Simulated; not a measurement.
**Run report: Mg2FeH6, geometry relaxation (part 1 of 2)**

Mg2FeH6 (Fm-3m, 9 atoms in the cell), computed with DFT, PBE, plane waves, PAW, no spin polarisation.

The structure derives from an entry of the Crystallography Open Database.

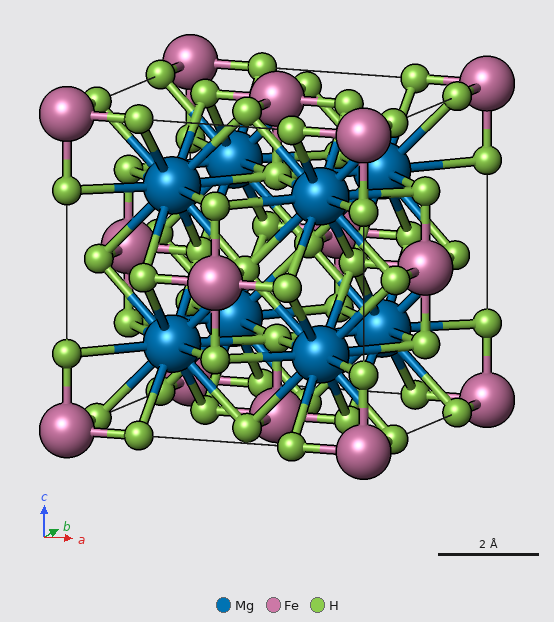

Figure 1. The starting structure (ball-and-stick view of the cell 4 times as large as that of the calculation, set on its symmetry axes, seen slightly off an axis).

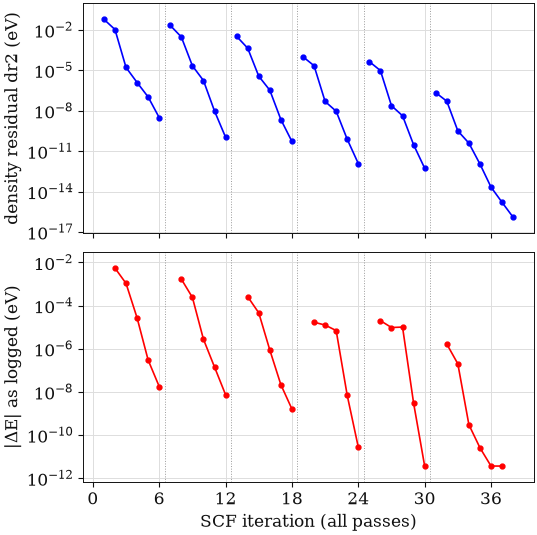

Figure 2. Convergence of the self-consistent field: density residual dr2 and size of the energy change against the SCF iteration. The dotted lines part the SCF passes of the relaxation: geometry steps, rejected trials and re-solves on a re-selected basis. The 6 passes take 6 to 8 iterations each, 38 in all.

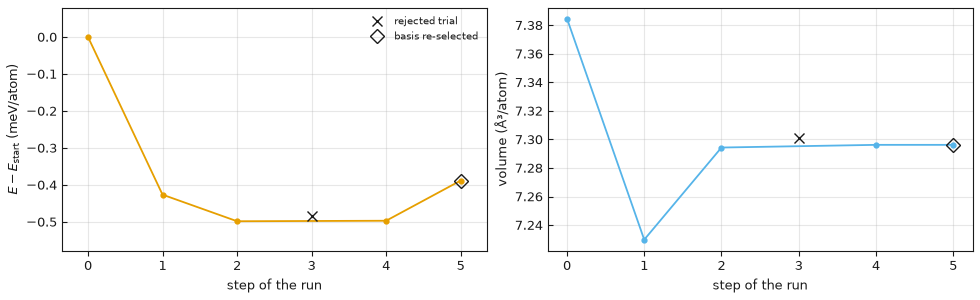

Figure 3. Progress of the relaxation, step by step (the first geometry is step 0 here and step 1 in the log). The energy falls by 0.5 meV per atom in 4 geometry steps. The largest force component goes from 0.067 to under 0.0001 eV/Å. Pressure: −0.59 GPa at the start and −0.01 GPa at the end. The line search rejected the trial step at point 3 (counted from 0) and went back. The largest moves relative to the cell, 0.009 Å, are those of H4, H5, H6, H7, H8 and H9. Mg and Fe stay in place. The volume changes by −1.2 %, with a = b = c 6.430 → 6.404 Å (−0.4 %). Distances before and after: Mg1–H4 2.274 → 2.265 Å. The space group stays Fm-3m (No. 225). A last SCF at the same geometry on a re-selected plane-wave basis shifts the energy by +0.1 meV per atom. (Atoms are counted from 1 in the order of the input.)

The input that produced these results follows, with the program's output.

### Input
```yaml
crystal:
  lattice:
    - [0.0, 3.215, 3.215]
    - [3.215, 0.0, 3.215]
    - [3.215, 3.215, 0.0]
  atoms:
    - { symbol: Mg, position: [0.25, 0.25, 0.25] }
    - { symbol: Mg, position: [0.75, 0.75, 0.75] }
    - { symbol: Fe, position: [0.0, 0.0, 0.0] }
    - { symbol: H, position: [0.758, 0.242, 0.242] }
    - { symbol: H, position: [0.242, 0.758, 0.242] }
    - { symbol: H, position: [0.242, 0.758, 0.758] }
    - { symbol: H, position: [0.758, 0.242, 0.758] }
    - { symbol: H, position: [0.242, 0.242, 0.758] }
    - { symbol: H, position: [0.758, 0.758, 0.242] }
basis:
  ecutwfc: 420
kpoints:
  mp_grid: { grid: [4, 4, 4] }
hamiltonian:
  xc: pbe
scf:
  occupations: { method: gaussian, width: 0.02 }
output:
  forces: true
  stress: true
  eigenvalues: true
  write_density: true
  write_potential: true
  elf: true
  volumetric_format: npy
relax:
  adjacent_minimum: "off"
  f_tol: 0.005
  max_steps: 80
  cell: { stress_tol: 0.05 }
```

Launched with:
```bash
dft run input.yaml --threads 1 --pin off --max-ram 2560MiB --backend cpu --events-out ev --progress --plain --runs-dir out
```

### What the program printed
```
Engine: dft, x86_64-unknown-linux-gnu
Pseudopotentials: kind: paw
Pseudopotential: Mg, paw, valence charge 10, recommended cutoff 420 eV (normal), Mg.paw
Pseudopotential: Fe, paw, valence charge 16, recommended cutoff 420 eV (normal), Fe.paw
Pseudopotential: H, paw, valence charge 1, recommended cutoff 420 eV (normal), H.paw
Functional definition: PBE
  parameter kappa = 0.804
  parameter beta = 0.06672455060314922
  exchange = pbe_x(kappa = kappa, mu = beta*pi^2/3)
  correlation = pbe_c(beta = beta)
Crystal: 9 atoms, lattice volume = 66.462 Å³
Basis set: ecut = 420 eV, 1291 PW (Γ), exchange–correlation on 64×64×64 points (8 copies of the dense FFT grid, shifted against one another)
Bands: 30, of which v1, the nominal top of the filled ones, is band 21 counted from 1 (20 counted from 0)
Symmetry: 48 space group operations
Space group: Fm-3m (ITA 225), of the structure as read, at distance tolerance 4.1e-5 Å
k-points: 8 of 64
Non-local potential: Mg, projectors of the file, l = 0: 3, l = 1: 2, l = 2: 1
Non-local potential: Fe, projectors of the file, l = 0: 3, l = 1: 2, l = 2: 3, l = 3: 1
Non-local potential: H, projectors of the file, l = 0: 2, l = 1: 1
PAW form: soft (Blöchl's): semilocal exchange-correlation on the pseudo side does not see the compensation charge
PAW one-centre angular grid: Mg, 110 points (default); XC on 64 Gauss nodes
PAW one-centre angular grid: Fe, 590 points (default); XC on 64 Gauss nodes
PAW one-centre angular grid: H, 110 points (default); XC on 64 Gauss nodes
Initial density: superposition of atomic densities (neutral atoms: chi_scale 0, normalization atom), corrected by the library's trained network
Initial wavefunctions: pseudopotential atomic-orbital guess
Functional: x = pbe(κ = 0.804, μ = 0.2195149727645171), c = pbe(β = 0.06672455060314922)
SCF iter   1: F=—  HF=-8425.980858 eV  |F-HF|=—  |Δ(HF+E_count)|=         —  Δρ=8.56e-3  dr2=6.19e-2  ethr=1.77e-3  ⟨swp⟩=5.9  Hψ=1002  notcnv=0
preconditioner: auto → none  [insulator: Δε(μ)=1.932 eV  Ē_g=9.762 eV  σ=0.020 eV  W_gap=1.00  n_scr=14 (ndim 8)  ℏωp=19.3 eV  f_vac=0.003  D(μ)=0.00/eV (n_scr^D=0)  ε∞_Penn≈4.9]
SCF iter   2: F=—  HF=-8425.975367 eV  |F-HF|=—  |Δ(HF+E_count)|=   5.49e-3  Δρ=3.91e-3  dr2=1.08e-2  ethr=1.47e-4  ⟨swp⟩=2.0  Hψ=335  notcnv=0  defer=21
SCF iter   3: F=—  HF=-8425.974297 eV  |F-HF|=—  |Δ(HF+E_count)|=   1.07e-3  Δρ=2.94e-4  dr2=1.64e-5  ethr=2.58e-5  ⟨swp⟩=2.0  Hψ=263  notcnv=0  defer=30
SCF iter   4: F=—  HF=-8425.974324 eV  |F-HF|=—  |Δ(HF+E_count)|=   2.69e-5  Δρ=6.33e-5  dr2=1.25e-6  ethr=3.89e-8  ⟨swp⟩=2.1  Hψ=379  notcnv=0  defer=30
SCF iter   5: F=—  HF=-8425.974324 eV  |F-HF|=—  |Δ(HF+E_count)|=   2.98e-7  Δρ=1.31e-5  dr2=1.05e-7  ethr=2.98e-9  ⟨swp⟩=2.0  Hψ=378  notcnv=0  defer=30
SCF iter   6: F=-8425.974324 eV  HF=-8425.974324 eV  |F-HF|=7.19e-10  |Δ(HF+E_count)|=   1.77e-8  Δρ=2.96e-6  dr2=3.09e-9  ethr=2.38e-10  ⟨swp⟩=11.1  Hψ=1540  notcnv=0
SCF 1 converged in 6 iterations: F = -8425.974324 eV  dr2 = 3.09e-9
  greatest PAW one-centre occupation: 1.000 electrons in one spin orbital (limit 2), on the Fe atom at site 2 (counted from 0), in its partial waves of l = 0
relax step   1: F+E_penalty+E_count = -8425.97432368 eV  Δ(F+E_penalty+E_count) = +0.000e0 eV  max|allowed force component| = 6.658e-2 eV/Å  Δτ_max = 0.0000 Å  P = -0.586 GPa  Ω = 66.462 Å³  (6 SCF iters, dr2 threshold 1.00e-7 eV, accepted)
Crystal: 9 atoms, lattice volume = 65.068 Å³
Basis set: ecut = 420 eV, 1243 PW (Γ), exchange–correlation on 64×64×64 points (8 copies of the dense FFT grid, shifted against one another)
Initial density: handed on by an earlier stage of this run
Initial wavefunctions: those handed on with the density
iter 1 solved again at ethr=5.58e-5 eV; its pass at ethr=3.10e-3 eV (dr2=2.35e-2 eV) is discarded
SCF iter   1: F=—  HF=-8425.980094 eV  |F-HF|=—  |Δ(HF+E_count)|=         —  Δρ=6.06e-3  dr2=2.17e-2  ethr=5.58e-5  ⟨swp⟩=1.9  Hψ=1103  notcnv=0
preconditioner: auto → none  [insulator: Δε(μ)=1.860 eV  Ē_g=9.834 eV  σ=0.020 eV  W_gap=1.00  n_scr=14 (ndim 8)  ℏωp=19.5 eV  f_vac=0.001  D(μ)=0.00/eV (n_scr^D=0)  ε∞_Penn≈4.9]
SCF iter   2: F=—  HF=-8425.978405 eV  |F-HF|=—  |Δ(HF+E_count)|=   1.69e-3  Δρ=2.21e-3  dr2=3.02e-3  ethr=5.18e-5  ⟨swp⟩=2.0  Hψ=299  notcnv=0
SCF iter   3: F=—  HF=-8425.978165 eV  |F-HF|=—  |Δ(HF+E_count)|=   2.40e-4  Δρ=2.27e-4  dr2=2.18e-5  ethr=7.20e-6  ⟨swp⟩=1.9  Hψ=258  notcnv=0
SCF iter   4: F=—  HF=-8425.978162 eV  |F-HF|=—  |Δ(HF+E_count)|=   2.75e-6  Δρ=6.73e-5  dr2=1.75e-6  ethr=5.20e-8  ⟨swp⟩=2.0  Hψ=308  notcnv=0
iter 5 did not close the SCF: its close was put off for the readings that it lacked (scf_convergence_deferred on its scf_iter line)
SCF iter   5: F=-8425.978162 eV  HF=-8425.978162 eV  |F-HF|=3.44e-9  |Δ(HF+E_count)|=   1.42e-7  Δρ=5.46e-6  dr2=9.52e-9  ethr=4.16e-9  ⟨swp⟩=1.4  Hψ=244  notcnv=0
SCF iter   6: F=-8425.978162 eV  HF=-8425.978162 eV  |F-HF|=8.37e-11  |Δ(HF+E_count)|=   7.38e-9  Δρ=7.47e-7  dr2=1.08e-10  ethr=2.27e-11  ⟨swp⟩=5.2  Hψ=1196  notcnv=0
SCF 2 converged in 6 iterations: F = -8425.978162 eV  dr2 = 1.08e-10
relax step   2: F+E_penalty+E_count = -8425.97816207 eV  Δ(F+E_penalty+E_count) = -3.838e-3 eV  max|allowed force component| = 2.074e-2 eV/Å  Δτ_max = 0.0144 Å  P = +0.634 GPa  Ω = 65.068 Å³  energy of the carried Pulay correction = +1.958e-3 eV  (6 SCF iters, dr2 threshold 8.59e-7 eV, accepted)
Crystal: 9 atoms, lattice volume = 65.649 Å³
iter 1 solved again at ethr=7.44e-6 eV; its pass at ethr=3.10e-3 eV (dr2=3.12e-3 eV) is discarded
SCF iter   1: F=—  HF=-8425.979113 eV  |F-HF|=—  |Δ(HF+E_count)|=         —  Δρ=2.40e-3  dr2=3.35e-3  ethr=7.44e-6  ⟨swp⟩=2.4  Hψ=1121  notcnv=0
preconditioner: auto → none  [insulator: Δε(μ)=1.885 eV  Ē_g=9.798 eV  σ=0.020 eV  W_gap=1.00  n_scr=14 (ndim 8)  ℏωp=19.4 eV  f_vac=0.004  D(μ)=0.00/eV (n_scr^D=0)  ε∞_Penn≈4.9]
SCF iter   2: F=—  HF=-8425.978854 eV  |F-HF|=—  |Δ(HF+E_count)|=   2.59e-4  Δρ=8.54e-4  dr2=4.43e-4  ethr=7.44e-6  ⟨swp⟩=2.0  Hψ=259  notcnv=0
SCF iter   3: F=—  HF=-8425.978808 eV  |F-HF|=—  |Δ(HF+E_count)|=   4.62e-5  Δρ=9.35e-5  dr2=3.69e-6  ethr=1.05e-6  ⟨swp⟩=1.2  Hψ=243  notcnv=0
iter 4 did not close the SCF: its close was put off for the readings that it lacked (scf_convergence_deferred on its scf_iter line)
SCF iter   4: F=-8425.978809 eV  HF=-8425.978809 eV  |F-HF|=1.70e-7  |Δ(HF+E_count)|=   8.71e-7  Δρ=2.85e-5  dr2=3.34e-7  ethr=8.78e-9  ⟨swp⟩=2.0  Hψ=306  notcnv=0
iter 5 did not close the SCF: its close was put off for the readings that it lacked (scf_convergence_deferred on its scf_iter line)
SCF iter   5: F=-8425.978809 eV  HF=-8425.978809 eV  |F-HF|=3.60e-10  |Δ(HF+E_count)|=   2.15e-8  Δρ=2.47e-6  dr2=2.21e-9  ethr=7.95e-10  ⟨swp⟩=1.2  Hψ=243  notcnv=0
SCF iter   6: F=-8425.978809 eV  HF=-8425.978809 eV  |F-HF|=2.55e-11  |Δ(HF+E_count)|=   1.60e-9  Δρ=4.01e-7  dr2=5.19e-11  ethr=5.26e-12  ⟨swp⟩=4.8  Hψ=1134  notcnv=0
SCF 3 converged in 6 iterations: F = -8425.978809 eV  dr2 = 5.19e-11
relax step   3: F+E_penalty+E_count = -8425.97880914 eV  Δ(F+E_penalty+E_count) = -6.471e-4 eV  max|allowed force component| = 6.957e-3 eV/Å  Δτ_max = 0.0054 Å  P = +0.059 GPa  Ω = 65.649 Å³  energy of the carried Pulay correction = +1.137e-3 eV  (6 SCF iters, dr2 threshold 9.00e-7 eV, accepted)
Crystal: 9 atoms, lattice volume = 65.706 Å³
iter 1 solved again at ethr=2.47e-7 eV; its pass at ethr=3.10e-3 eV (dr2=1.04e-4 eV) is discarded
SCF iter   1: F=—  HF=-8425.978714 eV  |F-HF|=—  |Δ(HF+E_count)|=         —  Δρ=3.01e-4  dr2=1.02e-4  ethr=2.47e-7  ⟨swp⟩=2.0  Hψ=912  notcnv=0
preconditioner: auto → none  [insulator: Δε(μ)=1.870 eV  Ē_g=9.783 eV  σ=0.020 eV  W_gap=1.00  n_scr=14 (ndim 8)  ℏωp=19.4 eV  f_vac=0.003  D(μ)=0.00/eV (n_scr^D=0)  ε∞_Penn≈4.9]
SCF iter   2: F=—  HF=-8425.978697 eV  |F-HF|=—  |Δ(HF+E_count)|=   1.70e-5  Δρ=1.57e-4  dr2=2.21e-5  ethr=2.43e-7  ⟨swp⟩=1.0  Hψ=240  notcnv=0
SCF iter   3: F=—  HF=-8425.978685 eV  |F-HF|=—  |Δ(HF+E_count)|=   1.25e-5  Δρ=8.28e-6  dr2=4.87e-8  ethr=5.26e-8  ⟨swp⟩=1.0  Hψ=240  notcnv=0
SCF iter   4: F=—  HF=-8425.978692 eV  |F-HF|=—  |Δ(HF+E_count)|=   6.96e-6  Δρ=5.02e-6  dr2=9.17e-9  ethr=1.16e-10  ⟨swp⟩=2.0  Hψ=408  notcnv=0
iter 5 did not close the SCF: its close was put off for the readings that it lacked (scf_convergence_deferred on its scf_iter line)
SCF iter   5: F=-8425.978692 eV  HF=-8425.978692 eV  |F-HF|=6.00e-11  |Δ(HF+E_count)|=   6.83e-9  Δρ=2.95e-7  dr2=7.56e-11  ethr=2.18e-11  ⟨swp⟩=2.0  Hψ=311  notcnv=0
SCF iter   6: F=-8425.978692 eV  HF=-8425.978692 eV  |F-HF|=0.00e0  |Δ(HF+E_count)|=  2.73e-11  Δρ=6.77e-8  dr2=1.20e-12  ethr=1.00e-12  ⟨swp⟩=4.9  Hψ=975  notcnv=0
SCF 4 converged in 6 iterations: F = -8425.978692 eV  dr2 = 1.20e-12
relax step   4: F+E_penalty+E_count = -8425.97869179 eV  Δ(F+E_penalty+E_count) = +1.174e-4 eV  max|allowed force component| = 1.384e-2 eV/Å  Δτ_max = 0.0012 Å  P = -0.124 GPa  Ω = 65.706 Å³  energy of the carried Pulay correction = +1.057e-3 eV  (6 SCF iters, rejected (line search))
Crystal: 9 atoms, lattice volume = 65.666 Å³
iter 1 solved again at ethr=1.07e-7 eV; its pass at ethr=3.10e-3 eV (dr2=4.48e-5 eV) is discarded
```

Run time: the PBE cell relaxation behind this (9 atoms in its input) needed 15 s of wall time on one thread of AMD EPYC (Zen 3), with a peak memory of 0.35 GiB. The host was shared, so the time is rough. The program was a development build.
